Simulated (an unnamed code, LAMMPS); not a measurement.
# Liquid 1,3,5-triphenylbenzene at 473 K (126 atoms): cost and accuracy of settings

Aim: see how far forces, energy, pressure and gap of liquid 1,3,5-triphenylbenzene at 473 K (126 atoms) move when the settings change, and what each change costs. A setting counts as converged where the r.m.s. difference of forces stays under 1 % of the r.m.s. force.

Main program and level: unnamed code; Kohn-Sham DFT, PBE+D3(BJ), PAW (set soft_2), plane waves.

**What experiment says.** Mo K-alpha wide-angle X-ray scattering in transmission on the liquid in a heated cell, with the C-H distance assigned from a maximum of the differential radial distribution function (“X-ray diffraction study of structure and molecular correlations in   liquid 1,3,5triphenylbenzene at 473 K”, 2019, arxiv:1908.02165): nearest C–H distance 1.1 Å at 473 K; nearest C–C distance 1.38 Å at 473 K.

## Step 1: The starting structure

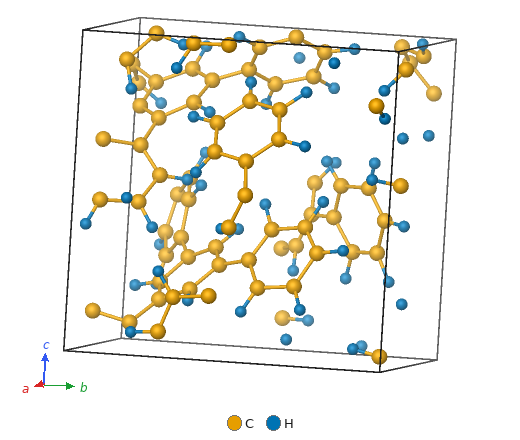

The cell as given, slightly off an axis (carbon orange, hydrogen blue). Bonds to atoms that aren't drawn are left out. Some periodic images of atoms are drawn too.

The cell holds 126 atoms: 72 C and 54 H. Cell: a = 11.401 Å, b = 11.401 Å, c = 11.401 Å, α = 90.0°, β = 90.0°, γ = 90.0°. 3 1,3,5-triphenylbenzene placed at random, at 1.03 g/cm³; overlaps pushed apart, then 10 ps at 573 K with MMFF94 bonds, angles, torsions, charges and radii (Halgren, J. Comput. Chem. 17, 490 (1996)) in harmonic and 12-6 forms. Snapshot after 20 ps at 473 K and fixed volume.

Before any run, some limits are plain. The network of contacts between molecules at the start is that of the classical potential that made the cell, and needn't be the one that DFT or experiment would give. The density was typed from a rule of thumb and may lie off the real one at this temperature. Only the Γ point is sampled in the main run, in a cell whose shortest periodic width is 11 Å.

## Step 2: The classical run that made the cell

A classical potential supplies the starting structure, since it reaches far longer times than DFT.

This step: classical MD, MMFF94 bonds, angles, torsions, charges and radii (Halgren, J. Comput. Chem. 17, 490 (1996)) in harmonic and 12-6 forms (LAMMPS 22 Jul 2025 - Update 4).

in.lmp reads:

```
# liquid 1,3,5-triphenylbenzene
units real
atom_style full
boundary p p p
bond_style harmonic
angle_style harmonic
dihedral_style opls
improper_style harmonic
special_bonds lj 0 0 0.5 coul 0 0 0.75
read_data data.lmp
neigh_modify delay 0 every 1 check yes one 4000
comm_modify cutoff 12.0
timestep 0.5
thermo_style custom step time temp pe press density
thermo_modify norm yes
# push overlapping molecules apart
pair_style soft 2.6
pair_coeff * * 0.0
variable a equal ramp(1,60)
fix ad all adapt 1 pair soft a * * v_a
velocity all create 573 765727 mom yes dist gaussian
fix lim all nve/limit 0.03
fix lan all langevin 573 573 50 765728 zero yes
thermo 1000
run 3000 post no
unfix ad
pair_style lj/cut/coul/long 9.0
pair_modify mix arithmetic tail yes
pair_coeff 1 1 0.0678 3.5860   # C
pair_coeff 2 2 0.0216 2.5400   # H
kspace_style pppm 1.0e-4
thermo 100
minimize 1e-5 1e-3 300 3000
reset_timestep 0
# [... 14 lines left out ...]
compute msd all msd com yes
thermo 5000
fix md all nvt temp 473 473 100
run 20000 post no
print "== T473: mean square displacement over the hold $(c_msd[4]:%.2f) A^2"
unfix md
uncompute msd
write_dump all custom T473.dump id type xs ys zs modify sort id
```

On the command line:

```
lmp -in in.lmp -log none -nocite
```

Numbers of over 12 decimals in the logs are rounded to 6 here.

Log:

```text
LAMMPS (22 Jul 2025 - Update 4)
Reading data file ...
  orthogonal box = (0 0 0) to (11.40104 11.40104 11.40104)
  126 atoms
  orthogonal box = (0 0 0) to (11.40104 11.40104 11.40104)
  135 bonds
  216 angles
  324 dihedrals
  72 impropers
   Step          Time           Temp          PotEng         Press         Density
         0   0              573            1.0022997     -31194.051      1.0299995
      1000   500            578.55709      2.1667544      12388.637      1.0299995
      2000   1000           554.2472       2.4435546      16747.811      1.0299995
      3000   1500           435.40822      2.1979538      6335.1614      1.0299995
PPPM initialization ...
  G vector (1/distance) = 0.26672562
  grid = 5 5 5
  estimated relative force accuracy = 1.666345e-05
   Step          Time           Temp          PotEng         Press         Density
[... 14 lines left out ...]
      2000   1000           555.07919      2.0483771      848.81035      1.0299995
   Step          Time           Temp          PotEng         Press         Density
      2000   1000           555.07919      2.0483771      848.81035      1.0299995
[... 5 lines left out ...]
   Step          Time           Temp          PotEng         Press         Density
[... 4 lines left out ...]
   Step          Time           Temp          PotEng         Press         Density
[... 2 lines left out ...]
     25000   24000          477.77562      1.6748675     -2763.8228      1.0299995
     30000   29000          465.344        1.7906022      9856.954       1.0299995
     35000   34000          403.18762      1.9540718      11951.098      1.0299995
     37000   36000          426.46998      1.7828909      4768.7808      1.0299995
== T473: mean square displacement over the hold 1.08 A^2
```

The input also reads data.lmp (atoms, bonds and types; not printed here).

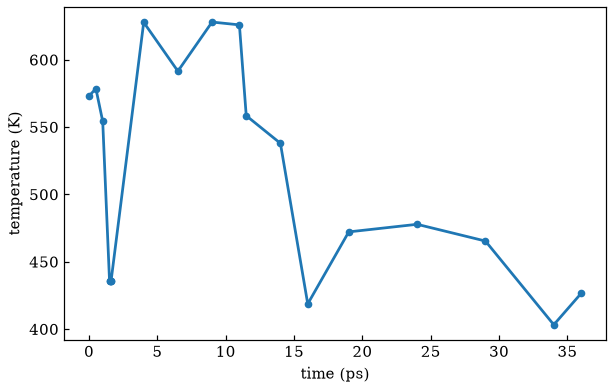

Temperature, plotted against time.

## Step 3: Plane-wave single point

The first run fixes the reference, at a cutoff of 420 eV.

input.yaml reads:

```yaml
crystal:
  lattice:
    - [11.40104, 0.0, 0.0]
    - [0.0, 11.40104, 0.0]
    - [0.0, 0.0, 11.40104]
  atoms:
    - { symbol: C, position: [0.94218, 0.3243, 0.18666] }
    - { symbol: C, position: [0.93082, 0.28107, 0.07594] }
    - { symbol: C, position: [0.95306, 0.34381, 0.98017] }
    - { symbol: C, position: [0.98294, 0.46042, 0.98383] }
    - { symbol: C, position: [0.00706, 0.50601, 0.09745] }
    - { symbol: C, position: [0.98268, 0.44352, 0.2] }
    - { symbol: C, position: [0.01376, 0.49063, 0.314] }
    - { symbol: C, position: [0.94862, 0.48777, 0.4152] }
    - { symbol: C, position: [0.97888, 0.53912, 0.52] }
    - { symbol: C, position: [0.90089, 0.52144, 0.6217] }
    - { symbol: C, position: [0.85472, 0.41283, 0.6425] }
    - { symbol: C, position: [0.77243, 0.40075, 0.7287] }
    - { symbol: C, position: [0.73464, 0.49291, 0.80115] }
    - { symbol: C, position: [0.79281, 0.59842, 0.78314] }
    - { symbol: C, position: [0.87642, 0.61668, 0.69581] }
    - { symbol: C, position: [0.0855, 0.59676, 0.52778] }
    - { symbol: C, position: [0.15538, 0.60462, 0.43246] }
    - { symbol: C, position: [0.243, 0.69103, 0.43333] }
    - { symbol: C, position: [0.26496, 0.76001, 0.33079] }
    - { symbol: C, position: [0.34403, 0.85217, 0.3367] }
    - { symbol: C, position: [0.40764, 0.88148, 0.44168] }
    - { symbol: C, position: [0.38429, 0.82119, 0.53848] }
    - { symbol: C, position: [0.30492, 0.71904, 0.53584] }
    - { symbol: C, position: [0.11632, 0.55466, 0.33048] }
    - { symbol: H, position: [0.93049, 0.27087, 0.26307] }
    - { symbol: H, position: [0.90212, 0.19015, 0.06754] }
    - { symbol: H, position: [0.95648, 0.29519, 0.89971] }
    - { symbol: H, position: [0.00505, 0.51033, 0.909] }
    - { symbol: H, position: [0.04892, 0.59487, 0.09777] }
    - { symbol: H, position: [0.86385, 0.44924, 0.40559] }
    - { symbol: H, position: [0.84692, 0.35566, 0.57423] }
    - { symbol: H, position: [0.73094, 0.31719, 0.74066] }
    [... 88 atom lines left out ...]
    - { symbol: H, position: [0.33991, 0.28466, 0.50959] }
    - { symbol: H, position: [0.15089, 0.25832, 0.60227] }
    - { symbol: H, position: [0.97769, 0.16567, 0.48722] }
    - { symbol: H, position: [0.01254, 0.1063, 0.30034] }
    - { symbol: H, position: [0.20082, 0.13612, 0.18727] }
    - { symbol: H, position: [0.40341, 0.4202, 0.38446] }
kpoints:
  mp_grid: { grid: [1, 1, 1] }
hamiltonian:
  xc: pbe
  dispersion: d3bj
scf:
  occupations: { method: gaussian, width: 0.025 }
output:
  forces: true
  stress: true
  populations: true
  dos:
    method: { smearing: { sigma: 0.08 } }
    de: 0.1
    projected: { site_lists: { C: [C], H: [H] } }
  eigenvalues: true
  write_density: true
  write_potential: true
  volumetric_format: npy
  elf: true
```

On the command line:

```
dft run input.yaml --threads 4 --pin off --max-ram 8192MiB --backend cpu --events-out ev --progress --plain --runs-dir out
```

Log:

```text
Engine: dft, aarch64-unknown-linux-gnu
Pseudopotentials: kind: paw
Pseudopotential: C, paw, valence charge 4, recommended cutoff 420 eV (normal), C.paw
Pseudopotential: H, paw, valence charge 1, recommended cutoff 420 eV (normal), H.paw
Functional definition: PBE
  parameter kappa = 0.804
  parameter beta = 0.066725
  exchange = pbe_x(kappa = kappa, mu = beta*pi^2/3)
  correlation = pbe_c(beta = beta)
Crystal: 126 atoms, lattice volume = 1481.950 Å³
Basis set: ecut = 420 eV, 28887 PW (Γ), exchange–correlation on 160×160×160 points (8 copies of the dense FFT grid, shifted against one another)
Bands: 297, of which v1, the nominal top of the filled ones, is band 171 counted from 1 (170 counted from 0)
Symmetry: 1 space group operations
Space group: P1 (ITA 1), of the structure as read, at distance tolerance 1.1e-4 Å
k-points: 1
Non-local potential: C, projectors of the file, l = 0: 2, l = 1: 2, l = 2: 1
Non-local potential: H, projectors of the file, l = 0: 2, l = 1: 1
PAW form: soft (Blöchl's): semilocal exchange-correlation on the pseudo side does not see the compensation charge
PAW one-centre angular grid: C, 110 points (default); XC on 64 Gauss nodes
PAW one-centre angular grid: H, 110 points (default); XC on 64 Gauss nodes
Initial density: superposition of atomic densities (neutral atoms: chi_scale 0, normalization atom), corrected by the library's trained network
Initial wavefunctions: pseudopotential atomic-orbital guess
Functional: x = pbe(κ = 0.804, μ = 0.219515), c = pbe(β = 0.066725)
SCF iter   1: F=—  HF=-18925.856180 eV  |F-HF|=—  |Δ(HF+E_count)|=         —  Δρ=3.52e-3  dr2=2.30e-1  ethr=1.77e-3  ⟨swp⟩=6.0  Hψ=1365  notcnv=0  defer=66
preconditioner: auto → Resta (q_TF=auto, 2.137 Å⁻¹)  ε∞=2.5  [insulator: Δε(μ)=3.249 eV  Ē_g=14.725 eV  σ=0.025 eV  W_gap=1.00  n_scr=250 (ndim 8)  ℏωp=17.8 eV  f_vac=0.258  D(μ)=0.00/eV (n_scr^D=0)  ε∞_Penn≈2.5]
SCF iter   2: F=—  HF=-18925.841193 eV  |F-HF|=—  |Δ(HF+E_count)|=   1.50e-2  Δρ=1.78e-3  dr2=4.23e-2  ethr=6.72e-5  ⟨swp⟩=2.0  Hψ=416  notcnv=0  defer=121
SCF iter   3: F=—  HF=-18925.852343 eV  |F-HF|=—  |Δ(HF+E_count)|=   1.12e-2  Δρ=7.25e-4  dr2=9.45e-3  ethr=1.24e-5  ⟨swp⟩=2.0  Hψ=315  notcnv=0  defer=121
SCF iter   4: F=—  HF=-18925.853683 eV  |F-HF|=—  |Δ(HF+E_count)|=   1.34e-3  Δρ=1.95e-4  dr2=9.10e-4  ethr=2.76e-6  ⟨swp⟩=2.0  Hψ=327  notcnv=0  defer=121
SCF iter   5: F=—  HF=-18925.853885 eV  |F-HF|=—  |Δ(HF+E_count)|=   2.02e-4  Δρ=8.28e-5  dr2=1.64e-4  ethr=2.66e-7  ⟨swp⟩=2.0  Hψ=336  notcnv=0  defer=121
SCF iter   6: F=—  HF=-18925.853833 eV  |F-HF|=—  |Δ(HF+E_count)|=   5.15e-5  Δρ=3.23e-5  dr2=2.25e-5  ethr=4.81e-8  ⟨swp⟩=2.0  Hψ=336  notcnv=0  defer=121
SCF iter   7: F=—  HF=-18925.853969 eV  |F-HF|=—  |Δ(HF+E_count)|=   1.35e-4  Δρ=1.21e-5  dr2=3.83e-6  ethr=6.59e-9  ⟨swp⟩=2.0  Hψ=409  notcnv=0  defer=121
SCF iter   8: F=—  HF=-18925.853967 eV  |F-HF|=—  |Δ(HF+E_count)|=   1.21e-6  Δρ=3.55e-6  dr2=3.15e-7  ethr=1.12e-9  ⟨swp⟩=2.0  Hψ=327  notcnv=0  defer=121
SCF iter   9: F=-18925.853967 eV  HF=-18925.853967 eV  |F-HF|=5.63e-8  |Δ(HF+E_count)|=   8.78e-8  Δρ=1.71e-6  dr2=6.93e-8  ethr=2.92e-11  ⟨swp⟩=25.0  Hψ=2603  notcnv=0
SCF 1 converged in 9 iterations: F = -18925.853967 eV  dr2 = 6.93e-8
  greatest PAW one-centre occupation: 0.702 electrons in one spin orbital (limit 2), on the C atom at site 51 (counted from 0), in its partial waves of l = 0
WARN: The input density's exchange-correlation potential varies sharply where the density is thin. Do not read a vacuum level from v_tot or v_xc, or from such a field of the output density. On a cell that repeats whose density bears no net charge and no dipole along the vacuum's axis use v_es (v_loc + v_h of the components); [...]
SCF converged after 9 iterations
Free energy (F): -18925.853967 eV
Harris-Foulkes:  -18925.853967 eV  (|F-HF|=5.63e-8)
Internal energy: -18925.853967 eV  (E = F + TS)
E sigma→0 (E₀):  -18925.853967 eV
Fermi energy:    1.396936 eV
--- Per-component energies (eV) ---
  E_band       = -2429.818308
  E_kinetic    = 7306.510120
  E_local      = -24183.978746  (includes V_loc(G=0)·N_el)
  E_nonlocal   = 2080.702435
  E_hartree    = 8899.877708
  E_xc         = -3940.221951
  E_vxc        = -4899.295599  (∫ρ·V_xc dr)
  E_paw        = -7188.273113  (= ΣΔE_a)
  E_vpaw       = -533.431565  (= ΣTr[D̂ρ^β])
  E_aug_tail   = -0.074229  (compensation charges beyond the density's cutoff)
  E_ewald      = -1891.938665
  E_disp       = -8.457525  (pairwise vdW)
  E_smearing   = -0.000000  (= −TS)
  E_closure    = 0.000000  (closes the sum)
  Σ components = -18925.853967   (vs F -18925.853967, Δ=0.00e0)
--- Forces (eV/Å), atoms counted from 1 ---
  atom   1  C      0.46173609     2.50706036     0.81117482
  atom   2  C     -0.92894344    -2.63356946     1.98938086
  atom   3  C      0.33175785     0.74655678    -2.85415361
  atom   4  C      0.90692106    -0.04762426     2.48321074
  atom   5  C     -0.05704233     1.11777325    -1.29649936
  atom   6  C     -0.06419466    -1.48600129    -0.50192015
  atom   7  C      1.01882291     1.15090028     1.17454388
  atom   8  C     -1.58393097    -1.11714210    -0.50018109
  atom   9  C      0.01372321    -0.64451880     0.66377430
  atom  10  C      1.47760430     2.06319464    -0.41578784
  atom  11  C     -1.18674549     1.44079893     1.06896150
  atom  12  C     -1.22338963    -0.10806827     1.56148703
  atom  13  C      1.42875741    -0.59728131    -1.48453635
  atom  14  C     -0.80323815     2.18948390     1.58439927
[...]
atom 125  H     -0.17757810     0.02163076    -0.84959319
  atom 126  H     -0.00238425     0.24189437     0.33857592
  max |Σ_I F_I| component: 3.55e-5 eV/Å
--- Stress (GPa, compression-positive) ---
        2.428096       0.071289      -1.609356
        0.071288       3.795880      -0.307465
       -1.609354      -0.307466       3.533593
  P = ⅓ Tr σ = 3.2525 GPa (32.525 kbar)
--- Band table (eV) ---
  k-point 0: bands = ["-17.0381", "-17.0035", "-16.9868", "-16.6000", [... 281 levels ...], "10.5560", "10.6161", "10.6395", "10.7213", "10.7259", "10.8019", "10.8167", "10.8857", "10.9345", "10.9556", "10.9802", "11.0006"]
--- Löwdin populations: 126 sites ---
  site symbol       q [e]
     0      C      4.1275
     1      C      4.1235
     2      C      4.1256
[...]
125      H      0.8089
  spilling = 0.012425 (of n_electrons = 342.000000)
```

It took 18 s on 4 threads of Arm Neoverse V2, shared host; peak memory 1.5 GiB.

The program notes that the exchange-correlation potential is rough where the density is thin.

The run gave:

```
free energy                                      : -18925.8540 eV
free energy per atom                             : -150.2052 eV/atom
SCF cycles                                       : 9
pressure                                         : 3.253 GPa
r.m.s. force component                           : 1.228 eV/Å
longest force                                    : 4.69 eV/Å
Fermi energy                                     : 1.397 eV
gap (highest filled to lowest empty level) : 3.183 eV
spilling of the projection                       : 0.01243
```

The r.m.s. force component of 1.2 eV/Å and the pressure of 3.3 GPa set the scale for the differences below.

## Step 4: Support functions high

With localised support functions most steps grow linearly with size, though the diagonalisation grows faster unless the density matrix is cut; this run measures error and cost at this size.

This step: Kohn-Sham DFT, PBE+D3(BJ), PAW (set soft_2), localised support functions (high) (unnamed code).

input.yaml, the sections that differ from step 3:

```yaml
scf:
  occupations: { method: gaussian, width: 0.025 }
  eigensolver: { kind: { support_functions: { accuracy: high } } }
  max_iter: 150
output:
  forces: true
  stress: true
  populations: true
  dos:
    method: { smearing: { sigma: 0.1 } }
    de: 0.1
    projected: { site_lists: { C: [C], H: [H] } }
  eigenvalues: true
# crystal, kpoints, hamiltonian: as in step 3
```

Log:

```text
Warning: scf.eigensolver.kind.support_functions: disabling space-group detection — the functions' gradient is summed over unrotated k-points, so no spatial operation reduces the k-mesh or symmetrises the density; time reversal is kept, so that k and −k are solved as one point where they differ and the mesh holds both, and exact exchange and, on two spinor components, a DFT+U term hold to it where the run has them: [...]
settings of this run that can trade accuracy for cost: scf.eigensolver.kind.support_functions [...]
[...]
Crystal: 126 atoms, lattice volume = 1481.950 Å³
Basis set: ecut = 420 eV, 28887 PW (Γ), exchange–correlation on 180×180×180 points (8 copies of the dense FFT grid, shifted against one another)
Bands: 206, of which v1, the nominal top of the filled ones, is band 171 counted from 1 (170 counted from 0)
Symmetry: 1 space group operations
k-points: 1
[...]
SCF iter   1: F=—  HF=-18959.140557 eV  |F-HF|=—  |Δ(HF+E_count)|=         —  Δρ=1.12e-1  dr2=2.20e2  ethr=1.00e-1
[...]
SCF iter  16: F=—  HF=-18926.295956 eV  |F-HF|=—  |Δ(HF+E_count)|=   1.26e-4  Δρ=4.10e-7  dr2=7.50e-9  ethr=7.94e-12  κ⁻¹=1.7e-5(r=7)
SCF iter  17: F=-18926.296040 eV  HF=-18926.296040 eV  |F-HF|=7.42e-10  |Δ(HF+E_count)|=   8.34e-5  Δρ=1.99e-7  dr2=1.55e-9  ethr=2.19e-12
SCF 1 converged in 17 iterations: F = -18926.296906 eV  dr2 = 1.55e-9
[...]
output.dos: on the support functions the solved levels are converged up to 3.260 eV from the Fermi level, so that the curves end at 2.666 eV, below the run's highest bands: a larger scf.n_extra_bands or scf.max_iter (beside forces or a stress its default or more) can extend them
SCF converged after 17 iterations
Stability not checked: this state was not tested for a lower state beside it, because the mixer in use, unlike msr1, does not test its closes by its own steps (another_mixer; see scf.mixing.algorithm and scf.lower_state_search)
Free energy (F): -18926.296906 eV
[...]
Internal energy: -18926.296906 eV  (E = F + TS)
E sigma→0 (E₀):  -18926.296906 eV
Fermi energy:    1.396291 eV
[...]
Σ components = -18926.296906   (vs F -18926.296906, Δ=0.00e0)
--- Forces (eV/Å), atoms counted from 1 ---
  atom   1  C      0.46025559     2.50197740     0.81812407
  atom   2  C     -0.93098031    -2.64015670     1.98714497
  atom   3  C      0.33186392     0.74171285    -2.85994232
  atom   4  C      0.90895140    -0.04417762     2.47578479
[...]
atom 126  H      0.00195841     0.23641454     0.33367398
  max |Σ_I F_I| component: 4.74e-4 eV/Å
--- Stress (GPa, compression-positive) ---
        2.409141       0.065040      -1.605037
        0.065038       3.770198      -0.308241
       -1.605036      -0.308242       3.506213
  P = ⅓ Tr σ = 3.2285 GPa (32.285 kbar)
--- Band table (eV) ---
[...]
--- Löwdin populations: 126 sites ---
  site symbol       q [e]
     0      C      4.1275
     1      C      4.1234
     2      C      4.1255
[...]
125      H      0.8090
  spilling = 0.012420 (of n_electrons = 342.000000)
[...]
```

It took 5.5 min on 4 threads; peak memory 5.3 GiB; 22 min of CPU time.

The program notes that the band table was not solved further than the SCF left it and it switched symmetry off.

Keys that differ from the reference: support_functions.accuracy = "high" and scf.max_iter = 150.

Forces differ from the reference by 4.5 meV/Å r.m.s., 0.36 % of their size, within a tolerance of 1 %; the energy by -3.5 meV/atom and the pressure by -0.024 GPa. It took 5.5 min and 17 cycles; the reference's time can't be set against it, since the two runs asked for unlike analyses.

(Continued in part 2 of 4.)

[Logs are printed without paths, hosts, clocks, repeated set-up lines and the standing remarks that a program may print on its own settings, such as how far it seeks lower states.]

[Hosts, paths, dates, database ids (printed as entryN), source tags and the programs' standing remarks are cut or masked in the printed files.]

[The MMFF94 radii named for the starting cell were scaled by 0.96; in molecules described by MMFF94, hydrogen bound to N, O or S took a small fixed 12-6 site in their place.]
